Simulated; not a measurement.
# A hop: V_O in BaZrO₃

An O vacancy in BaZrO₃ (Pm3̄m), in a supercell of 80 atoms with charge +2. A path for an O atom between two relaxed sites was found by the nudged elastic band method with three images, the highest of which climbs to the saddle (PBEsol). Points are images; the line only guides the eye.

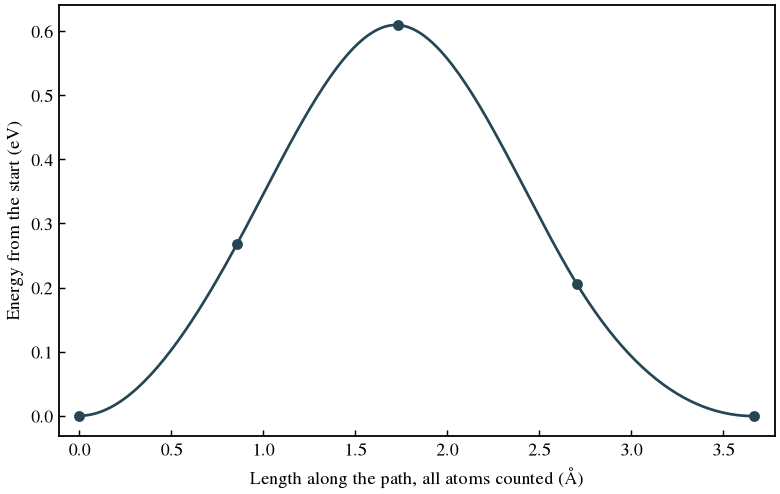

The barrier is 0.61 eV, the same both ways to within 0.01 eV. At the highest image the moving O atom is 1.94 Å from its nearest neighbour, a Zr atom, against 2.08 Å at the start. With an assumed attempt frequency of 10¹³ per second, that means about 7.6 × 10⁷ hops per second at 600 K. No image-charge correction is applied; it largely cancels along a path at fixed charge.

Unless a measurement is named, the values are calculated.

Measured cost: 16 min on 8 threads of Arm Neoverse V1, shared host (nudged elastic band, PBEsol, Ba16Zr16O47, 79 atoms, charge +2, k-mesh 1×1×1, cutoff 420 eV).
